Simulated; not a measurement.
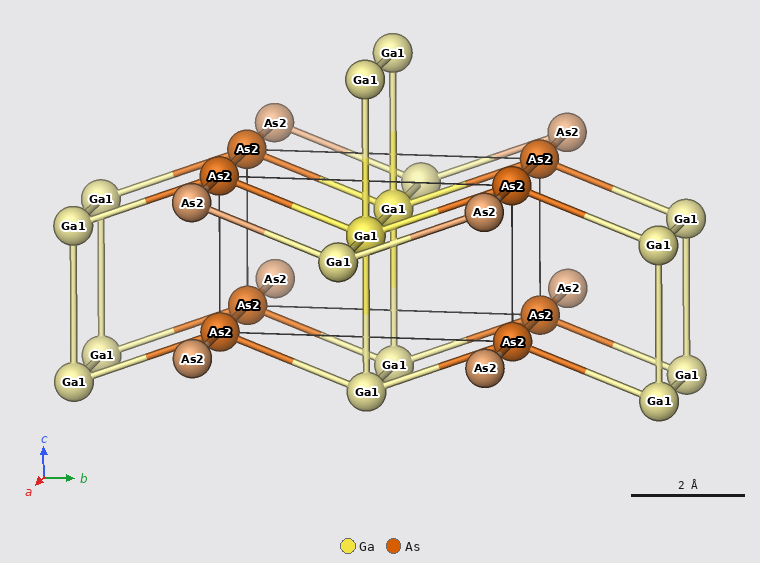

The structure as given in the input (ball-and-stick view of the cell of the calculation, seen slightly off an axis; neighbours outside the cell are drawn fainter; atoms are numbered from 1 in the order of the input).

## Run report: GaAs, single-point calculation

System: GaAs (Pm, 2 atoms in the cell).
Method: DFT PBE, scalar-relativistic, plane waves, PAW, no spin polarisation.

The structure derives from a Materials Project entry. It belongs to a series of runs on one base structure; here: strain +0.0250 x Voigt [0, 0, 0, 0, 1, 0], atoms carried along. Figures and captions count atoms from 1; the log counts them from 0 in places.

**Log**
```
Engine: dft, x86_64-unknown-linux-gnu
Pseudopotentials: kind: paw
Pseudopotential: Ga, paw, valence charge 13, recommended cutoff 420 eV (normal), Ga.paw
Pseudopotential: As, paw, valence charge 15, recommended cutoff 420 eV (normal), As.paw
Functional definition: PBE
  parameter kappa = 0.804
  parameter beta = 0.06672455060314922
  exchange = pbe_x(kappa = kappa, mu = beta*pi^2/3)
  correlation = pbe_c(beta = beta)
Crystal: 2 atoms, lattice volume = 39.775 Å³
Basis set: ecut = 420 eV, 779 PW (Γ), exchange–correlation on 36×72×40 points (8 copies of the dense FFT grid, shifted against one another)
Bands: 18, of which v1, the nominal top of the filled ones, is band 14 counted from 1 (13 counted from 0)
Symmetry: 2 space group operations
Space group: Pm (ITA 6), of the structure as read, at distance tolerance 3.4e-5 Å
k-points: 876 of 2880 (time reversal used)
Non-local potential: Ga, projectors of the file, l = 0: 2, l = 1: 2, l = 2: 3, l = 3: 1
Non-local potential: As, projectors of the file, l = 0: 2, l = 1: 2, l = 2: 3, l = 3: 1
PAW form: soft (Blöchl's): semilocal exchange-correlation on the pseudo side does not see the compensation charge
PAW one-centre angular grid: Ga, 590 points (default); XC on 64 Gauss nodes
PAW one-centre angular grid: As, 590 points (default); XC on 64 Gauss nodes
Initial density: superposition of atomic densities (neutral atoms: chi_scale 0, normalization atom), corrected by the library's trained network
Initial wavefunctions: pseudopotential atomic-orbital guess
Functional: x = pbe(κ = 0.804, μ = 0.2195149727645171), c = pbe(β = 0.06672455060314922)
SCF iter   1: F=—  HF=-8638.961221 eV  |F-HF|=—  |Δ(HF+E_count)|=         —  Δρ=1.30e-3  dr2=5.19e-4  ethr=1.77e-3  ⟨swp⟩=5.0  Hψ=67906  notcnv=0
preconditioner: auto → Kerker (q_TF=auto, 2.573 Å⁻¹)  [metal: Δε(μ)=0.002 eV  Ē_g=15.062 eV  σ=0.150 eV  W_gap=0.01  n_scr=12 (ndim 8)  ℏωp=25.0 eV  f_vac=0.000  D(μ)=1.13/eV (n_scr^D=4)]
SCF iter   2: F=—  HF=-8638.960868 eV  |F-HF|=—  |Δ(HF+E_count)|=   3.54e-4  Δρ=8.62e-4  dr2=2.44e-4  ethr=1.85e-6  ⟨swp⟩=1.8  Hψ=26181  notcnv=0
SCF iter   3: F=—  HF=-8638.960909 eV  |F-HF|=—  |Δ(HF+E_count)|=   4.15e-5  Δρ=3.32e-4  dr2=2.62e-5  ethr=8.72e-7  ⟨swp⟩=2.0  Hψ=27924  notcnv=0
SCF iter   4: F=—  HF=-8638.960878 eV  |F-HF|=—  |Δ(HF+E_count)|=   3.09e-5  Δρ=1.55e-4  dr2=5.12e-6  ethr=9.36e-8  ⟨swp⟩=2.0  Hψ=27795  notcnv=0
SCF iter   5: F=—  HF=-8638.960879 eV  |F-HF|=—  |Δ(HF+E_count)|=   3.33e-7  Δρ=5.87e-5  dr2=1.28e-6  ethr=1.83e-8  ⟨swp⟩=2.0  Hψ=26512  notcnv=0
SCF iter   6: F=—  HF=-8638.960879 eV  |F-HF|=—  |Δ(HF+E_count)|=   7.11e-8  Δρ=3.29e-5  dr2=1.92e-7  ethr=4.58e-9  ⟨swp⟩=2.0  Hψ=23332  notcnv=0
SCF iter   7: F=-8638.960879 eV  HF=-8638.960879 eV  |F-HF|=4.76e-9  |Δ(HF+E_count)|=   1.12e-7  Δρ=7.08e-6  dr2=2.16e-8  ethr=3.57e-10  ⟨swp⟩=8.7  Hψ=117841  notcnv=0
SCF 1 converged in 7 iterations: F = -8638.960879 eV  dr2 = 2.16e-8
  Residual-converged pass: ⟨swp⟩=1.0  Hψ=19296  notcnv=0  max |occ|·‖R‖ = 7.1e-9 eV (tolerance 1.0e-8 eV)  dr2=2.16e-8  dr2_onsite=1.02e-8  max |Δocc| = 2.6e-10
  greatest PAW one-centre occupation: 0.999 electrons in one spin orbital (limit 2), on the As atom at site 1 (counted from 0), in its partial waves of l = 2
SCF converged after 7 iterations
Free energy (F): -8638.960879 eV
Harris-Foulkes:  -8638.960879 eV  (|F-HF|=4.76e-9)
Internal energy: -8638.948119 eV  (E = F + TS)
E sigma→0 (E₀):  -8638.954499 eV
Entropy (-TS):   -0.012759 eV (-6.380 meV/atom)
Fermi energy:    10.170696 eV
--- Per-component energies (eV) ---
  E_band       = -263.702017
  E_kinetic    = 216.785158
  E_local      = -3400.494642  (includes V_loc(G=0)·N_el)
  E_nonlocal   = -248.351222
  E_hartree    = 1739.359392
  E_xc         = -148.381287
  E_vxc        = -137.096688  (∫ρ·V_xc dr)
  E_paw        = -3820.455114  (= ΣΔE_a)
  E_vpaw       = -173.263478  (= ΣTr[D̂ρ^β])
  E_aug_tail   = -0.000110  (compensation charges beyond the density's cutoff)
  E_ewald      = -2977.410295
  E_smearing   = -0.012759  (= −TS)
  E_closure    = 0.000000  (closes the sum)
  Σ components = -8638.960879   (vs F -8638.960879, Δ=0.00e0)
--- Forces (eV/Å), atoms counted from 1 ---
  atom   1  Ga    -0.00446954    -0.00000000     0.04729252
  atom   2  As     0.00446971    -0.00000000    -0.04728928
  max |Σ_I F_I| component: 3.25e-6 eV/Å
--- Stress (GPa, compression-positive) ---
        0.701927      -0.000000      -0.033450
       -0.000000      -0.250266       0.000000
       -0.033450       0.000000      -0.598389
  P = ⅓ Tr σ = -0.0489 GPa (-0.489 kbar)
--- Band table (eV; the first three rows and the last of 876) ---
  k-point 0: bands = ["-25.7554", "-25.6660", "-25.6624", "-25.6454", "-25.6334", "-4.8619", "-4.7555", "-4.5058", "-4.4335", "-4.3828", "-3.4956", "2.5444", "4.7506", "14.0354", "15.8019", "17.2047", "18.0210", "20.2545"]
  k-point 1: bands = ["-25.7539", "-25.6658", "-25.6622", "-25.6461", "-25.6333", "-4.8561", "-4.7466", "-4.5122", "-4.4331", "-4.3865", "-3.4313", "2.6096", "4.8244", "13.1892", "15.8559", "17.1466", "18.1561", "20.1833"]
  k-point 2: bands = ["-25.7497", "-25.6667", "-25.6604", "-25.6482", "-25.6332", "-4.8417", "-4.7200", "-4.5305", "-4.4319", "-4.3970", "-3.2385", "2.8042", "5.0442", "11.5635", "16.0181", "16.8925", "16.9730", "20.7674"]
  k-point 875: bands = ["-25.7155", "-25.6649", "-25.6608", "-25.6338", "-25.6138", "-4.7300", "-4.6313", "-4.6218", "-4.4793", "-4.2492", "3.0945", "6.6881", "7.2196", "8.7049", "10.2101", "10.5496", "13.7211", "14.8151"]
```

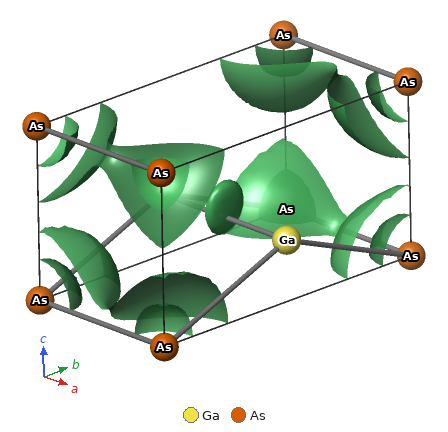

Isosurface of the electron localisation function at 0.55 (green), seen at an oblique angle. Core shells and regions of very low density are left out. Sticks mark near contacts. The outline is the cell set on symmetry axes. Along the contacts the grid gives the following. Ga–Ga (2.68 Å): the ELF is about 0.60 at the midpoint; no localised pair between them. As–As (2.68 Å): the ELF peaks at about 0.65 between the atoms. The fields are those of the smooth PAW valence density.

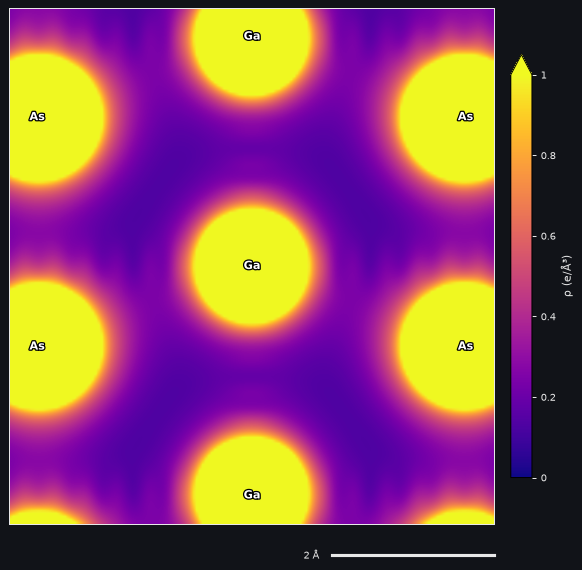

Valence electron density on the (100) plane of the conventional cell. The section cuts through Ga and As sites. Ga–As (2.82 Å): ρ at the midpoint is about 0.26 e/Å³. Ga–Ga (2.82 Å): ρ at the midpoint is about 0.19 e/Å³. Away from the nuclei the density in this plane falls to 0.13 e/Å³ at its lowest.

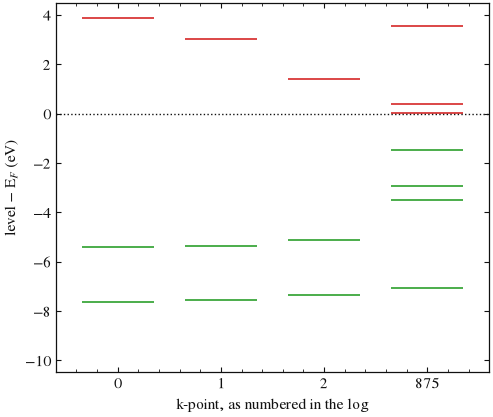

Kohn–Sham levels near the Fermi level (dotted) at the few k-points that the log prints; levels within 0.02 eV of each other stand side by side. The system is metallic on the full mesh.

This output came from the following input.

**Input**
```yaml
crystal:
  lattice:
    - [2.675063, 0.0, 0.0334382875]
    - [0.0, 5.269478, 0.0]
    - [0.03527625, 0.0, 2.8221]
  atoms:
    - { symbol: Ga, position: [0.0, 0.5, 0.649387] }
    - { symbol: As, position: [0.0, 0.0, 0.000613] }
basis:
  ecutwfc: 420
kpoints:
  mp_grid: { grid: [18, 10, 16] }
hamiltonian:
  xc: pbe
scf:
  occupations: { method: gaussian, width: 0.15 }
output:
  forces: true
  stress: true
  eigenvalues: true
  write_density: true
  write_potential: true
  elf: true
  volumetric_format: npy
```

Launch command:
```bash
dft run input.yaml --threads 1 --pin off --max-ram 2560MiB --backend cpu --events-out ev --progress --plain --runs-dir out
```

**Summary**

```csv
quantity,value
outcome,converged
space group (tolerance 0.01 Å),Pm (6)
electrons treated,28
free energy,−8638.9609 eV
Fermi energy,10.171 eV
gap on the k-point mesh,none (metallic)
pressure,−0.05 GPa
largest force (length of the vector),0.048 eV/Å
hardware,"1 thread of AMD EPYC (Zen 3), 189 GiB of memory available, shared host"
wall time,1.8 min
peak memory,0.89 GiB
```
